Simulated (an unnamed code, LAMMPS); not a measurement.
## An extra electron or hole in a frame of amorphous poly(vinyl fluoride) (as short chains C22F10H36) from 300 K (136 atoms)

Does an extra electron or hole in a frame of amorphous poly(vinyl fluoride) (as short chains C22F10H36) from 300 K (136 atoms) stay spread out, or do the atoms trap it?

Program: the unnamed code. Level of theory: Kohn-Sham DFT, LDA, PAW (set soft_2), plane waves. Results are calculated unless marked as measured.

**1. Starting point**

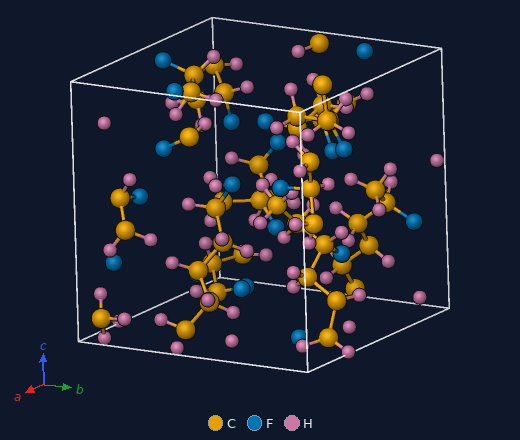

The cell as given, slightly off an axis (carbon orange, fluorine blue, hydrogen pink). Bonds to atoms that aren't drawn are left out. Some periodic images of atoms are drawn too.

The cell holds 136 atoms: 44 C, 20 F and 72 H. Its edges and angles: a = 10.781 Å, b = 10.781 Å, c = 10.781 Å, α = 90.0°, β = 90.0°, γ = 90.0°. 2 poly(vinyl fluoride) chains of 10 units with methyl end groups placed at random, at 1.3 g/cm³; overlaps pushed apart, then 20 ps at 800 K with MMFF94 bonds, angles, torsions, charges and radii (Halgren, J. Comput. Chem. 17, 490 (1996)) in harmonic and 12-6 forms. Snapshot after 30 ps at 300 K and fixed volume.

Limits known from the start: The network of contacts between molecules at the start is that of the classical potential that made the cell, and needn't be the one that DFT or experiment would give. The Brillouin zone is sampled at Γ only, in a cell whose shortest periodic width is 11 Å.

**2. Single point at the start**

The forces at the start show how far the geometry lies from a minimum of this functional.

input.yaml reads:

```yaml
crystal:
  lattice:
    - [10.78108, 0.0, 0.0]
    - [0.0, 10.78108, 0.0]
    - [0.0, 0.0, 10.78108]
  atoms:
    - { symbol: C, position: [0.65237, 0.6692, 0.5186] }
    - { symbol: C, position: [0.5552, 0.69335, 0.42748] }
    - { symbol: C, position: [0.56419, 0.81551, 0.36262] }
    - { symbol: F, position: [0.45698, 0.82363, 0.30166] }
    - { symbol: C, position: [0.6651, 0.80181, 0.26003] }
    - { symbol: C, position: [0.6645, 0.92538, 0.18458] }
    - { symbol: F, position: [0.74725, 0.00658, 0.24198] }
    - { symbol: C, position: [0.70374, 0.90939, 0.04946] }
    - { symbol: C, position: [0.59237, 0.84706, 0.98735] }
    - { symbol: F, position: [0.60572, 0.71975, 0.00392] }
    - { symbol: C, position: [0.58341, 0.85679, 0.84905] }
    - { symbol: C, position: [0.46677, 0.79198, 0.81221] }
    - { symbol: F, position: [0.43473, 0.8335, 0.69938] }
    - { symbol: C, position: [0.46999, 0.6529, 0.81463] }
    - { symbol: C, position: [0.37005, 0.59071, 0.7368] }
    - { symbol: F, position: [0.38138, 0.45907, 0.74894] }
    - { symbol: C, position: [0.24042, 0.62168, 0.79555] }
    - { symbol: C, position: [0.14899, 0.55942, 0.71193] }
    - { symbol: F, position: [0.16928, 0.61597, 0.60129] }
    - { symbol: C, position: [0.01243, 0.58495, 0.74375] }
    - { symbol: C, position: [0.95874, 0.48667, 0.83488] }
    - { symbol: F, position: [0.96266, 0.37504, 0.77755] }
    - { symbol: C, position: [0.02144, 0.47918, 0.96247] }
    - { symbol: C, position: [0.01368, 0.59907, 0.03163] }
    - { symbol: F, position: [0.05666, 0.69894, 0.96728] }
    - { symbol: C, position: [0.09178, 0.5938, 0.14138] }
    - { symbol: C, position: [0.07705, 0.70514, 0.22574] }
    - { symbol: F, position: [0.95811, 0.69451, 0.2748] }
    - { symbol: C, position: [0.1621, 0.71315, 0.33304] }
    - { symbol: C, position: [0.13643, 0.82203, 0.41873] }
    - { symbol: F, position: [0.11116, 0.92726, 0.352] }
    - { symbol: C, position: [0.24909, 0.84864, 0.49834] }
    [... 98 atom lines left out ...]
    - { symbol: H, position: [0.0028, 0.96714, 0.56565] }
    - { symbol: H, position: [0.87655, 0.9447, 0.46042] }
    - { symbol: H, position: [0.73969, 0.95092, 0.65419] }
    - { symbol: H, position: [0.99244, 0.98727, 0.77077] }
    - { symbol: H, position: [0.88354, 0.89091, 0.84573] }
    - { symbol: H, position: [0.85984, 0.05329, 0.81248] }
kpoints:
  mp_grid: { grid: [1, 1, 1] }
hamiltonian:
  xc: lda
scf:
  occupations: { method: fermi_dirac, width: 0.025 }
output:
  forces: true
```

Launch:

```sh
$ dft run input.yaml --threads 4 --pin off --max-ram 8192MiB --backend cpu --events-out ev --progress --plain --runs-dir out
```

Numbers of over 12 decimals in the logs are rounded to 6 here.

Output:

```text
[...]
Pseudopotentials: kind: paw
Pseudopotential: C, paw, valence charge 4, recommended cutoff 420 eV (normal), C.paw
Pseudopotential: F, paw, valence charge 7, recommended cutoff 420 eV (normal), F.paw
Pseudopotential: H, paw, valence charge 1, recommended cutoff 420 eV (normal), H.paw
[... 3 lines on functional and potentials left out ...]
Crystal: 136 atoms, lattice volume = 1253.103 Å³
Basis set: ecut = 420 eV, 24405 PW (Γ)
Bands: 330, of which v1, the nominal top of the filled ones, is band 194 counted from 1 (193 counted from 0)
Symmetry: 1 space group operations
Space group: P1 (ITA 1), of the structure as read, at distance tolerance 1.1e-4 Å
k-points: 1
[... 9 lines on functional and potentials left out ...]
Initial density: superposition of atomic densities (neutral atoms: chi_scale 0, normalization atom), corrected by the library's trained network
Initial wavefunctions: pseudopotential atomic-orbital guess
[...]
SCF iter   1: F=—  HF=-27688.355830 eV  |F-HF|=—  |Δ(HF+E_count)|=         —  Δρ=1.04e-2  dr2=9.25e-1  ethr=1.77e-3  ⟨swp⟩=6.0  Hψ=1470  notcnv=0  defer=30
preconditioner: auto → Resta (q_TF=auto, 2.244 Å⁻¹)  ε∞=2.6  [insulator: Δε(μ)=5.639 eV  Ē_g=15.295 eV  σ=0.025 eV  W_gap=1.00  n_scr=250 (ndim 8)  ℏωp=19.6 eV  f_vac=0.238  D(μ)=0.00/eV (n_scr^D=0)  ε∞_Penn≈2.6]
SCF iter   2: F=—  HF=-27688.114227 eV  |F-HF|=—  |Δ(HF+E_count)|=   2.42e-1  Δρ=4.33e-3  dr2=1.76e-1  ethr=2.38e-4  ⟨swp⟩=3.0  Hψ=579  notcnv=0  defer=131
SCF iter   3: F=—  HF=-27688.071525 eV  |F-HF|=—  |Δ(HF+E_count)|=   4.27e-2  Δρ=1.98e-3  dr2=3.87e-2  ethr=4.54e-5  ⟨swp⟩=3.0  Hψ=340  notcnv=0  defer=26
automatic band count: iteration 3 solves 225 bands in place of 330: the levels show a gap, and the empty bands left out lie too high to hold charge; the band table lists the bands solved (type scf.n_extra_bands for more)
SCF iter   4: F=—  HF=-27688.064619 eV  |F-HF|=—  |Δ(HF+E_count)|=   6.91e-3  Δρ=3.87e-4  dr2=2.63e-3  ethr=9.97e-6  ⟨swp⟩=2.0  Hψ=390  notcnv=0  defer=26
SCF iter   5: F=—  HF=-27688.065431 eV  |F-HF|=—  |Δ(HF+E_count)|=   8.13e-4  Δρ=1.77e-4  dr2=4.76e-4  ethr=6.77e-7  ⟨swp⟩=2.0  Hψ=379  notcnv=0  defer=26
[...]
SCF iter   9: F=—  HF=-27688.063917 eV  |F-HF|=—  |Δ(HF+E_count)|=   1.16e-6  Δρ=4.58e-6  dr2=2.05e-7  ethr=2.58e-10  ⟨swp⟩=2.0  Hψ=392  notcnv=0  defer=26
SCF iter  10: F=-27688.063918 eV  HF=-27688.063918 eV  |F-HF|=1.24e-8  |Δ(HF+E_count)|=   8.08e-8  Δρ=1.73e-6  dr2=3.21e-8  ethr=2.58e-11  ⟨swp⟩=4.0  Hψ=752  notcnv=0
SCF 1 converged in 10 iterations: F = -27688.063918 eV  dr2 = 3.21e-8
[...]
SCF converged after 10 iterations
Free energy (F): -27688.063918 eV
Harris-Foulkes:  -27688.063918 eV  (|F-HF|=1.24e-8)
Internal energy: -27688.063918 eV  (E = F + TS)
E sigma→0 (E₀):  -27688.063918 eV
Fermi energy:    1.774223 eV
--- Per-component energies (eV) ---
[...]
Σ components = -27688.063918   (vs F -27688.063918, Δ=0.00e0)
--- Forces (eV/Å), atoms counted from 1 ---
  atom   1  C      0.04871310    -2.23573546    -0.62211558
  atom   2  C     -1.00341362     1.51853500     0.96188150
  atom   3  C      3.08041496    -0.99280873    -0.67994314
  atom   4  F     -2.20210737     0.95575798    -1.23887719
[...]
atom 136  H     -1.25918639     1.96631433     1.11785490
  max |Σ_I F_I| component: 1.60e-4 eV/Å
```

Wall time 9.7 s (4 threads of Arm Neoverse V1, shared host); peak memory 1.3 GiB; 35 s of CPU time.

Reading the cycles: dr2 is the Hartree energy of the density residual (eV), the measure of convergence; HF is the Harris–Foulkes estimate of the energy, which meets the free energy F at convergence.

The r.m.s. force at the start is 0.89 eV/Å.

**3. Relaxation**

The atoms are relaxed in the fixed cell, aiming at the force tolerance of the input.

input.yaml reads:

```yaml
crystal:
  lattice:
    - [10.78108, 0.0, 0.0]
    - [0.0, 10.78108, 0.0]
    - [0.0, 0.0, 10.78108]
  atoms:
    [... the 136 atom lines of step 2 ...]
kpoints:
  mp_grid: { grid: [1, 1, 1] }
hamiltonian:
  xc: lda
scf:
  occupations: { method: fermi_dirac, width: 0.025 }
output:
  forces: true
relax:
  f_tol: 0.05
  max_steps: 120
```

Output:

```text
[...]
Crystal: 136 atoms, lattice volume = 1253.103 Å³
Basis set: ecut = 420 eV, 24405 PW (Γ)
Bands: 330, of which v1, the nominal top of the filled ones, is band 194 counted from 1 (193 counted from 0)
Symmetry: 1 space group operations
[...]
k-points: 1
[...]
SCF iter   1: F=—  HF=-27688.355830 eV  |F-HF|=—  |Δ(HF+E_count)|=         —  Δρ=1.04e-2  dr2=9.25e-1  ethr=1.77e-3  ⟨swp⟩=6.0  Hψ=1470  notcnv=0  defer=30
[...]
SCF iter   6: F=—  HF=-27688.063900 eV  |F-HF|=—  |Δ(HF+E_count)|=   1.99e-4  Δρ=1.10e-4  dr2=1.07e-4  ethr=1.22e-7  ⟨swp⟩=2.0  Hψ=391  notcnv=0  defer=131
SCF iter   7: F=-27688.063914 eV  HF=-27688.063909 eV  |F-HF|=4.39e-6  |Δ(HF+E_count)|=   9.18e-6  Δρ=3.22e-5  dr2=1.11e-5  ethr=1.61e-8  ⟨swp⟩=3.0  Hψ=934  notcnv=0
SCF 1 converged in 7 iterations: F = -27688.063914 eV  dr2 = 1.11e-5
[...]
relax step   1: F+E_penalty+E_count = -27688.06391377 eV  Δ(F+E_penalty+E_count) = +0.000e0 eV  max|allowed force component| = 3.444e0 eV/Å  Δτ_max = 0.0000 Å  (7 SCF iters, dr2 threshold 6.25e-5 eV, accepted)
[...]
relax step   2: F+E_penalty+E_count = -27692.27744366 eV  Δ(F+E_penalty+E_count) = -4.214e0 eV  max|allowed force component| = 1.512e0 eV/Å  Δτ_max = 0.1933 Å  (6 SCF iters, dr2 threshold 1.00e-4 eV, accepted)
[...]
relax step   3: F+E_penalty+E_count = -27693.11315846 eV  Δ(F+E_penalty+E_count) = -8.357e-1 eV  max|allowed force component| = 4.901e-1 eV/Å  Δτ_max = 0.1914 Å  (6 SCF iters, dr2 threshold 1.00e-4 eV, accepted)
relax step   4: F+E_penalty+E_count = -27693.27844706 eV  Δ(F+E_penalty+E_count) = -1.653e-1 eV  max|allowed force component| = 3.370e-1 eV/Å  Δτ_max = 0.2000 Å  (7 SCF iters, dr2 threshold 2.52e-5 eV, accepted)
relax step   5: F+E_penalty+E_count = -27693.38644671 eV  Δ(F+E_penalty+E_count) = -1.080e-1 eV  max|allowed force component| = 1.469e-1 eV/Å  Δτ_max = 0.1941 Å  (7 SCF iters, dr2 threshold 1.19e-5 eV, accepted)
relax step   6: F+E_penalty+E_count = -27693.43721561 eV  Δ(F+E_penalty+E_count) = -5.077e-2 eV  max|allowed force component| = 1.480e-1 eV/Å  Δτ_max = 0.1956 Å  (7 SCF iters, dr2 threshold 4.10e-6 eV, accepted)
relax step   7: F+E_penalty+E_count = -27693.47437666 eV  Δ(F+E_penalty+E_count) = -3.716e-2 eV  max|allowed force component| = 2.333e-1 eV/Å  Δτ_max = 0.1953 Å  (8 SCF iters, dr2 threshold 4.16e-6 eV, accepted)
relax step   8: F+E_penalty+E_count = -27693.49344215 eV  Δ(F+E_penalty+E_count) = -1.907e-2 eV  max|allowed force component| = 2.368e-1 eV/Å  Δτ_max = 0.1285 Å  (6 SCF iters, dr2 threshold 5.44e-5 eV, accepted)
relax step   9: F+E_penalty+E_count = -27693.50595073 eV  Δ(F+E_penalty+E_count) = -1.251e-2 eV  max|allowed force component| = 1.479e-1 eV/Å  Δτ_max = 0.1074 Å  (6 SCF iters, dr2 threshold 5.61e-5 eV, accepted)
relax step  10: F+E_penalty+E_count = -27693.51220060 eV  Δ(F+E_penalty+E_count) = -6.250e-3 eV  max|allowed force component| = 6.300e-2 eV/Å  Δτ_max = 0.0735 Å  (6 SCF iters, dr2 threshold 8.55e-6 eV, accepted)
[...]
relax step  11: F+E_penalty+E_count = -27693.51462382 eV  Δ(F+E_penalty+E_count) = -2.423e-3 eV  max|allowed force component| = 3.156e-2 eV/Å  Δτ_max = 0.0515 Å  (9 SCF iters, accepted)
SCF converged after 9 iterations
Free energy (F): -27693.514624 eV
[...]
Internal energy: -27693.514624 eV  (E = F + TS)
E sigma→0 (E₀):  -27693.514624 eV
Fermi energy:    1.604740 eV
[...]
Σ components = -27693.514624   (vs F -27693.514624, Δ=0.00e0)
--- Forces (eV/Å), atoms counted from 1 ---
  atom   1  C     -0.00402229    -0.01436245     0.00294059
  atom   2  C     -0.00873918     0.01260676     0.00051832
  atom   3  C      0.00635731     0.00485609    -0.00494221
  atom   4  F     -0.00436509    -0.00087130     0.00051596
[...]
atom 136  H     -0.00247673     0.01302854     0.00326907
  max |Σ_I F_I| component: 1.95e-4 eV/Å
--- Relaxed structure (11 steps of the walk, 11 accepted, 0 SCFs on fresh bases) ---
  F+E_penalty+E_count = -27693.51462382 eV   max|allowed force component| = 3.156e-2 eV/Å
  atoms:
    - { symbol: C, position: [0.650652, 0.624930, 0.503266] }
    - { symbol: C, position: [0.540373, 0.686719, 0.443450] }
    - { symbol: C, position: [0.570958, 0.810113, 0.387131] }
    - { symbol: F, position: [0.459415, 0.863763, 0.346400] }
[...]
- { symbol: H, position: [0.864558, 0.127281, 0.780042] }
```

Elapsed: 83 s, on 4 threads; peak memory 1.3 GiB; 5.2 min of CPU time.

The relaxation converged after 11 steps, 5.45 eV below its start, with a largest force component of 0.032 eV/Å.

(Continued in part 2 of 4.)

[Logs are printed without paths, hosts, clocks, repeated set-up lines and the standing remarks that a program may print on its own settings, such as how far it seeks lower states.]

[Hosts, paths, dates, database ids (printed as entryN), source tags and the programs' standing remarks are cut or masked in the printed files.]

[The MMFF94 radii named for the starting cell were scaled by 0.96; in molecules described by MMFF94, hydrogen bound to N, O or S took a small fixed 12-6 site in their place.]
